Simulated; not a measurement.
**LaMgTl: single-point calculation**

LaMgTl (P-62m, 9 atoms in the cell), computed with DFT with PBE, PAW plane waves, no spin polarisation.

The structure derives from an entry of the Crystallography Open Database. Figures and captions count atoms from 1; the log counts them from 0 in places.

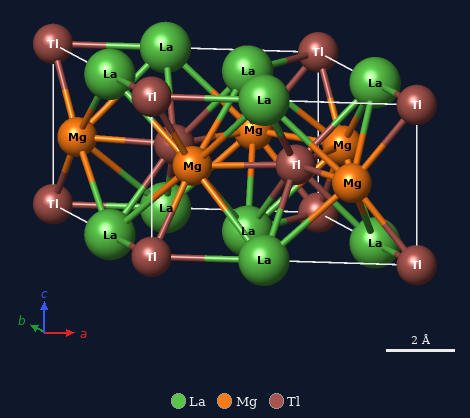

Fig. 1: The input geometry (ball-and-stick view of the cell of the calculation, seen slightly off an axis).

Input file:
```yaml
crystal:
  lattice:
    - [7.902196, 0.0, 0.0]
    - [-3.951098, 6.843506, 0.0]
    - [0.0, 0.0, 4.832952]
  atoms:
    - { symbol: La, position: [0.42374, 0.0, 0.0] }
    - { symbol: La, position: [0.57626, 0.57626, 0.0] }
    - { symbol: La, position: [0.0, 0.42374, 0.0] }
    - { symbol: Mg, position: [0.7552, 0.0, 0.5] }
    - { symbol: Mg, position: [0.2448, 0.2448, 0.5] }
    - { symbol: Mg, position: [0.0, 0.7552, 0.5] }
    - { symbol: Tl, position: [0.0, 0.0, 0.0] }
    - { symbol: Tl, position: [0.6667, 0.3333, 0.5] }
    - { symbol: Tl, position: [0.3333, 0.6667, 0.5] }
  symmetry: { tolerance: 0.0003 }
kpoints:
  mp_grid: { grid: [3, 3, 4], shift: [0, 0, 0] }
magnetization:
  spin_polarized: false
scf:
  occupations: { method: fermi_dirac }
hamiltonian:
  pseudopotentials: { kind: paw }
  xc: pbe
basis:
  ecutwfc: 420
output:
  forces: true
  stress: true
  eigenvalues: true
  write_density: true
  write_potential: true
  elf: true
  volumetric_format: npy
```

Machine: 1 thread of Intel Xeon (Sapphire Rapids), 16 GiB of memory available, shared host.

Command:
```bash
dft run input.yaml --threads 1 --pin off --max-ram 2560MiB --backend cpu --events-out ev --progress --plain --runs-dir out
```

What the program printed:
```
Warning: the atoms were moved onto the symmetric positions of the space group found under crystal.symmetry.tolerance 3.0e-4 (fractional; no operation is sought that the atoms, as they stand in a round, miss by more than twice it, and no atom is moved by as much as it), and the run uses the moved positions. Before a round's move an operation carried an atom to 7.90e-4 Å from where it should land, the largest such distance. Atom 7 (counting from 0) moved farthest, by 4.56e-4 Å; the longest move in fractions of the cell, of whichever atom, is 0.15 of the tolerance, in 1 round. To run the atoms as typed, lower crystal.symmetry.tolerance until the operations that they miss are no longer found, or set crystal.symmetry.detect: false (a key that needs symmetry detection or time reversal refuses this as the deck is read). The positions used, in the order of the run's atom list: position: [0.42374, 0.0, 0.0]; position: [0.57626, 0.57626, 0.0]; position: [0.0, 0.42374, 0.0]; position: [0.7552, 0.0, 0.5]; position: [0.2448, 0.2448, 0.5]; position: [0.0, 0.7552, 0.5]; position: [0.0, 0.0, 0.0]; position: [0.6666666666666667, 0.3333333333333333, 0.5]; position: [0.3333333333333333, 0.6666666666666667, 0.5]; The lattice was moved too: crystal.lattice misses the space group found at crystal.symmetry.tolerance 3.0e-4 in a digit that the deck types, which is why this is a warning: making the lattice exact moves one of its numbers by a whole unit of that number's last typed decimal, or more. The operation that it misses by the most changes a squared length by the fraction 8.90e-7. The run uses the lattice that is a stretch of the typed one, with no rotation, onto the one that keeps every operation to a double's rounding (on a very oblique basis the stretch itself rounds by more); the deck's lattice vector that moved farthest moved by 2.03e-6 Å. To run the lattice as typed, set crystal.symmetry.tolerance under 8.90e-7, the least fraction by which an operation that the lattice misses changes a squared length (the same key also sets how far an atom may lie from its image, so lowering it can lose operations that the atoms keep only within it), or set crystal.symmetry.detect: false, as for the atoms. crystal.lattice made exact, in Å and degrees: [[7.90219803130108, 0.0, 0.0], [-3.95109901565054, 6.843504240842114, 0.0], [0.0, 0.0, 4.832952]]. Pasted over the deck's crystal.lattice, beside positions in fractional coordinates, it runs the same cell (given as lengths and angles, that cell in the form's own orientation, a rigid turn of the misfit's size from the one run here, for which a checkpoint.post_process_only pass over this run's state can be refused: where this run relaxes nothing, give such a pass this deck's own crystal.lattice, as typed; behind a relaxation, as crystal.lattice, the state's own cell, identity.cell in its checkpoint.json), and a matrix so pasted ends this notice, except on a very skew basis of the lattice, where the rounding of the pasted numbers themselves can read as a misfit: the cell is then moved again, and that move is told again. The lattice as run is in this notice's lattice.as_run_ang field (Run.prep()["deck_notices"] in Python, the deck_notice line of an events file, deck_notices of dft run --dry-run=json, or deck_notices in record.json in the deck's checkpoint.write directory).
Engine: dft, x86_64-unknown-linux-gnu
Pseudopotentials: kind: paw
Pseudopotential: La, paw, valence charge 11, recommended cutoff 420 eV (normal), La.paw
Pseudopotential: Mg, paw, valence charge 10, recommended cutoff 420 eV (normal), Mg.paw
Pseudopotential: Tl, paw, valence charge 13, recommended cutoff 420 eV (normal), Tl.paw
Functional definition: PBE
  parameter kappa = 0.804
  parameter beta = 0.06672455060314922
  exchange = pbe_x(kappa = kappa, mu = beta*pi^2/3)
  correlation = pbe_c(beta = beta)
Crystal: 9 atoms, lattice volume = 261.360 Å³
Basis set: ecut = 420 eV, 5111 PW (Γ), exchange–correlation on 108×108×72 points (8 copies of the dense FFT grid, shifted against one another)
Bands: 62, of which v1, the nominal top of the filled ones, is band 51 counted from 1 (50 counted from 0)
Symmetry: 12 space group operations
Space group: P-62m (ITA 189), of the structure as read, at distance tolerance 1.9e-3 Å
k-points: 9 of 36 (time reversal used)
Non-local potential: La, projectors of the file, l = 0: 3, l = 1: 2, l = 2: 2, l = 3: 3
Non-local potential: Mg, projectors of the file, l = 0: 3, l = 1: 2, l = 2: 1
Non-local potential: Tl, projectors of the file, l = 0: 2, l = 1: 2, l = 2: 2, l = 3: 1
PAW form: soft (Blöchl's): semilocal exchange-correlation on the pseudo side does not see the compensation charge
PAW one-centre angular grid: La, 590 points (default); XC on 64 Gauss nodes
PAW one-centre angular grid: Mg, 110 points (default); XC on 64 Gauss nodes
PAW one-centre angular grid: Tl, 590 points (default); XC on 64 Gauss nodes
Initial density: superposition of atomic densities (neutral atoms: chi_scale 0, normalization atom), corrected by the library's trained network
Initial wavefunctions: pseudopotential atomic-orbital guess
Functional: x = pbe(κ = 0.804, μ = 0.2195149727645171), c = pbe(β = 0.06672455060314922)
SCF iter   1: F=—  HF=-58857.561003 eV  |F-HF|=—  |Δ(HF+E_count)|=         —  Δρ=1.27e-3  dr2=8.61e-3  ethr=1.77e-3  ⟨swp⟩=9.3  Hψ=2304  notcnv=0
preconditioner: auto → Kerker (q_TF=auto, 2.332 Å⁻¹)  [metal: Δε(μ)=0.096 eV  Ē_g=10.931 eV  σ=0.100 eV  W_gap=0.24  n_scr=56 (ndim 8)  ℏωp=19.5 eV  f_vac=0.000  D(μ)=3.80/eV (n_scr^D=26)]
SCF iter   2: F=—  HF=-58857.565349 eV  |F-HF|=—  |Δ(HF+E_count)|=   4.35e-3  Δρ=8.14e-4  dr2=3.13e-3  ethr=8.44e-6  ⟨swp⟩=2.4  Hψ=1060  notcnv=0
SCF iter   3: F=—  HF=-58857.565293 eV  |F-HF|=—  |Δ(HF+E_count)|=   5.63e-5  Δρ=2.17e-4  dr2=4.09e-4  ethr=3.07e-6  ⟨swp⟩=2.0  Hψ=688  notcnv=0
SCF iter   4: F=—  HF=-58857.565208 eV  |F-HF|=—  |Δ(HF+E_count)|=   8.50e-5  Δρ=8.86e-5  dr2=6.71e-5  ethr=4.01e-7  ⟨swp⟩=2.0  Hψ=910  notcnv=0
SCF iter   5: F=—  HF=-58857.565291 eV  |F-HF|=—  |Δ(HF+E_count)|=   8.34e-5  Δρ=4.08e-5  dr2=1.52e-5  ethr=6.58e-8  ⟨swp⟩=2.0  Hψ=714  notcnv=0
SCF iter   6: F=—  HF=-58857.565289 eV  |F-HF|=—  |Δ(HF+E_count)|=   2.35e-6  Δρ=1.34e-5  dr2=1.69e-6  ethr=1.49e-8  ⟨swp⟩=2.0  Hψ=647  notcnv=0
SCF iter   7: F=—  HF=-58857.565289 eV  |F-HF|=—  |Δ(HF+E_count)|=   2.53e-7  Δρ=5.51e-6  dr2=2.70e-7  ethr=1.66e-9  ⟨swp⟩=2.1  Hψ=923  notcnv=0
SCF iter   8: F=-58857.565289 eV  HF=-58857.565289 eV  |F-HF|=3.52e-8  |Δ(HF+E_count)|=   5.32e-8  Δρ=2.06e-6  dr2=4.86e-8  ethr=9.80e-11  ⟨swp⟩=16.2  Hψ=4990  notcnv=0
SCF 1 converged in 8 iterations: F = -58857.565289 eV  dr2 = 4.86e-8
  greatest PAW one-centre occupation: 1.000 electrons in one spin orbital (limit 2), on the Mg atom at site 5 (counted from 0), in its partial waves of l = 0
```

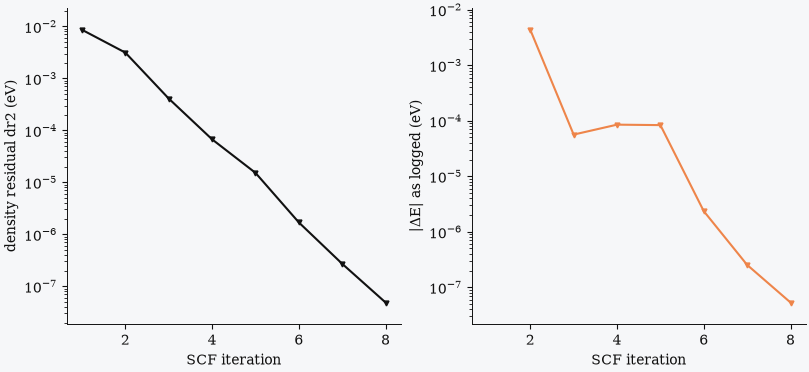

Fig. 2: Convergence of the self-consistent field: density residual dr2 and size of the energy change against the SCF iteration. The residual falls at every step.

```
SCF converged after 8 iterations
Free energy (F): -58857.565289 eV
Harris-Foulkes:  -58857.565289 eV  (|F-HF|=3.52e-8)
Internal energy: -58857.430317 eV  (E = F + TS)
E sigma→0 (E₀):  -58857.497803 eV
Entropy (-TS):   -0.134971 eV (-14.997 meV/atom)
Fermi energy:    9.668986 eV
--- Per-component energies (eV) ---
  E_band       = -1147.702066
  E_kinetic    = 1803.979692
  E_local      = -8781.512142  (includes V_loc(G=0)·N_el)
  E_nonlocal   = 1520.655717
  E_hartree    = 3194.953379
  E_xc         = -1193.354322
  E_vxc        = -977.673806  (∫ρ·V_xc dr)
  E_paw        = -47624.721436  (= ΣΔE_a)
  E_vpaw       = -1103.057793  (= ΣTr[D̂ρ^β])
  E_aug_tail   = 0.000094  (compensation charges beyond the density's cutoff)
  E_ewald      = -7777.431298
  E_smearing   = -0.134971  (= −TS)
  E_closure    = -0.000000  (closes the sum)
  Σ components = -58857.565289   (vs F -58857.565289, Δ=0.00e0)
--- Forces (eV/Å), atoms counted from 1 ---
  atom   1  La    -0.01742634     0.00000000     0.00000000
  atom   2  La     0.00871317     0.01509165     0.00000000
  atom   3  La     0.00871317    -0.01509165     0.00000000
  atom   4  Mg     0.09008284    -0.00000000     0.00000000
  atom   5  Mg    -0.04504142    -0.07801403     0.00000000
  atom   6  Mg    -0.04504142     0.07801403     0.00000000
  atom   7  Tl     0.00000000     0.00000000     0.00000000
  atom   8  Tl     0.00000000     0.00000000     0.00000000
  atom   9  Tl    -0.00000000     0.00000000     0.00000000
  max |Σ_I F_I| component: 8.79e-17 eV/Å
--- Stress (GPa, compression-positive) ---
       -0.243717       0.000000       0.000000
        0.000000      -0.243717       0.000000
        0.000000       0.000000       0.395621
  P = ⅓ Tr σ = -0.0306 GPa (-0.306 kbar)
--- Band table (eV; the first three rows and the last of 9) ---
  k-point 0: bands = ["-66.3841", "-66.3838", "-66.3838", "-33.1475", "-33.1422", "-33.1422", "-33.1389", "-33.1383", "-33.1383", "-33.1296", "-33.1296", "-33.1277", "-23.4318", "-23.3966", "-23.3966", "-7.3572", "-7.2764", "-7.2764", "-7.1180", "-7.1126", "-7.0757", "-7.0757", "-6.9022", "-6.9022", "-1.8484", "-1.8189", "-1.8189", "-1.7968", "-1.7968", "-1.5529", "-1.5529", "-1.5409", "-1.5409", "-1.5316", "-1.5316", "-1.5220", "-1.4551", "-1.4551", "-1.4428", "1.8144", "2.9485", "3.8582", "6.9006", "6.9006", "7.4002", "7.4002", "8.6401", "9.1613", "9.3003", "9.7424", "9.7424", "10.1774", "10.2126", "10.2126", "10.3039", "10.3039", "10.3305", "10.6390", "10.9095", "10.9095", "10.9945", "11.1533"]
  k-point 1: bands = ["-66.3841", "-66.3838", "-66.3838", "-33.1475", "-33.1422", "-33.1422", "-33.1389", "-33.1383", "-33.1383", "-33.1296", "-33.1296", "-33.1277", "-23.4300", "-23.3955", "-23.3955", "-7.3319", "-7.2744", "-7.2744", "-7.1828", "-7.1072", "-7.1072", "-7.1069", "-6.9049", "-6.9049", "-1.8290", "-1.8290", "-1.8199", "-1.7952", "-1.7952", "-1.5514", "-1.5514", "-1.5379", "-1.5379", "-1.4997", "-1.4974", "-1.4974", "-1.4841", "-1.4841", "-1.4426", "2.2334", "3.1740", "3.5108", "6.9853", "6.9853", "7.0804", "7.9360", "7.9360", "8.3851", "9.0628", "9.0628", "9.2425", "10.3441", "10.3441", "10.4273", "10.5595", "10.5595", "10.6859", "11.0631", "11.0741", "11.0741", "11.1185", "11.1185"]
  k-point 2: bands = ["-66.3841", "-66.3838", "-66.3838", "-33.1475", "-33.1422", "-33.1422", "-33.1390", "-33.1383", "-33.1383", "-33.1296", "-33.1296", "-33.1277", "-23.4283", "-23.3943", "-23.3943", "-7.3062", "-7.2726", "-7.2726", "-7.2448", "-7.1384", "-7.1384", "-7.1023", "-6.9074", "-6.9074", "-1.8390", "-1.8390", "-1.7938", "-1.7938", "-1.7917", "-1.5543", "-1.5543", "-1.5302", "-1.5302", "-1.5174", "-1.5174", "-1.4773", "-1.4574", "-1.4574", "-1.4430", "2.9607", "3.2171", "3.2336", "6.0221", "6.9581", "6.9581", "7.3218", "8.8282", "8.8282", "8.8882", "8.8882", "9.7722", "10.0563", "10.0563", "10.7292", "10.8219", "10.8219", "10.8484", "10.8484", "11.0628", "11.1031", "11.1031", "11.1320"]
  k-point 8: bands = ["-66.3841", "-66.3838", "-66.3838", "-33.1474", "-33.1422", "-33.1422", "-33.1390", "-33.1383", "-33.1383", "-33.1296", "-33.1296", "-33.1276", "-23.4112", "-23.4112", "-23.3945", "-7.2446", "-7.2398", "-7.2398", "-7.1916", "-7.1916", "-7.1393", "-7.0543", "-7.0543", "-6.9531", "-1.8372", "-1.8372", "-1.7880", "-1.7852", "-1.7852", "-1.5541", "-1.5406", "-1.5406", "-1.5255", "-1.5209", "-1.4957", "-1.4957", "-1.4614", "-1.4546", "-1.4546", "3.1401", "3.2407", "3.2407", "5.3232", "7.6158", "7.6158", "7.7970", "7.7970", "8.5090", "8.6799", "8.6799", "9.2022", "10.2094", "10.2094", "10.3723", "10.5457", "10.9702", "10.9702", "11.0127", "11.0308", "11.0308", "11.1949", "11.1949"]
```

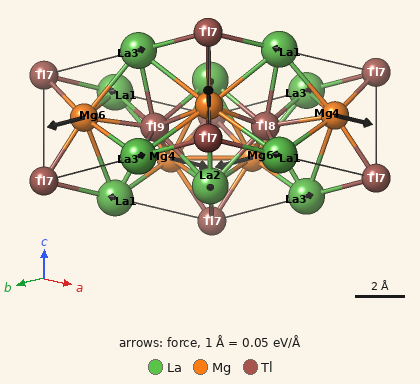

Fig. 3: Forces on the atoms as black arrows (ball-and-stick view of the cell of the calculation, seen at an oblique angle; atoms are numbered from 1 in the order of the input). The largest act on all 3 Mg atoms (0.09 eV/Å). The geometry is not a stationary point of this energy.

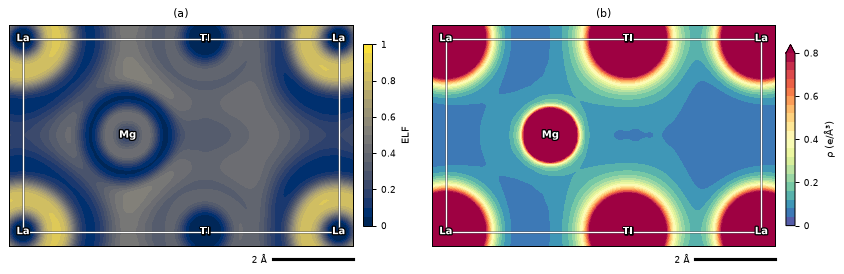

Fig. 4: (a) ELF; (b) valence charge density (pseudo) on the (100) plane of the conventional cell. The section cuts through La, Mg and Tl sites. La–Tl (3.35 Å): ρ is about 0.15 e/Å³ halfway; the ELF is about 0.20 at the midpoint; no shared electron pair. La–Mg (3.56 Å): ρ is about 0.08 e/Å³ halfway; the ELF is about 0.10 at the midpoint; no localised pair between them. Mg–Tl (3.10 Å): ρ is about 0.17 e/Å³ halfway, with its minimum of 0.12 e/Å³ about 1.1 Å from Mg; the ELF is about 0.45 at the midpoint; no shared electron pair. Away from the nuclei the density in this plane falls to 0.05 e/Å³ at its lowest. The strong features right at La lie inside the PAW spheres (semicore, d or f shells) and say nothing about bonding. The fields are those of the smooth PAW valence density.

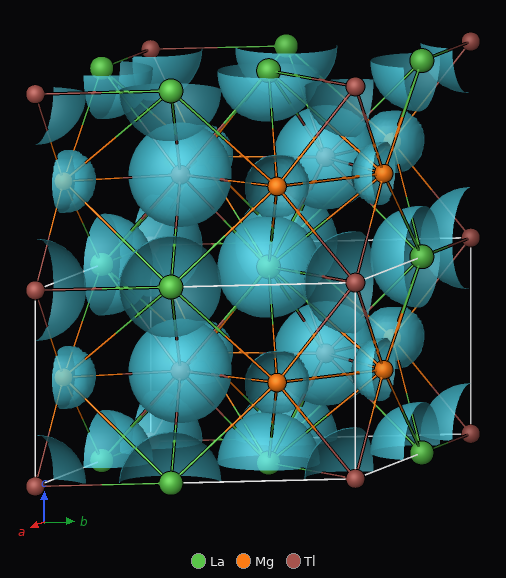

Fig. 5: Isosurface of the valence charge density (pseudo) at 0.3 e/Å³ (cyan), seen slightly off an axis. Sticks mark near contacts. The outline is the cell set on symmetry axes. At this value the density breaks into separate islands; it holds about 75 % of the electrons treated as valence (semicore included). It is pinched off along the Mg–Tl (3.04 Å), La–Tl (3.35 Å), Mg–Mg (3.35 Å) and La–Mg (3.56 Å) contacts. On the grid the lowest density along these lines, outside the cores, is 0.14 e/Å³ (Mg–Tl, 3.04 Å), 0.15 e/Å³ (La–Tl, 3.35 Å), 0.08 e/Å³ (Mg–Mg, 3.35 Å) and 0.08 e/Å³ (La–Mg, 3.56 Å).

Key numbers:

```json
{"quantity": "outcome", "value": "converged"}
{"quantity": "space group (tolerance 0.01 Å)", "value": "P-62m (189)"}
{"quantity": "electrons treated", "value": "102"}
{"quantity": "free energy", "value": "−58857.5653 eV"}
{"quantity": "Fermi energy", "value": "9.669 eV"}
{"quantity": "pressure", "value": "−0.03 GPa"}
{"quantity": "largest force (length of the vector)", "value": "0.090 eV/Å"}
{"quantity": "wall time", "value": "11 s"}
{"quantity": "peak memory", "value": "0.56 GiB"}
```

Remarks:

Warnings of the run: the structure was made exactly symmetric. Spin–orbit coupling is left out, which matters for Tl.
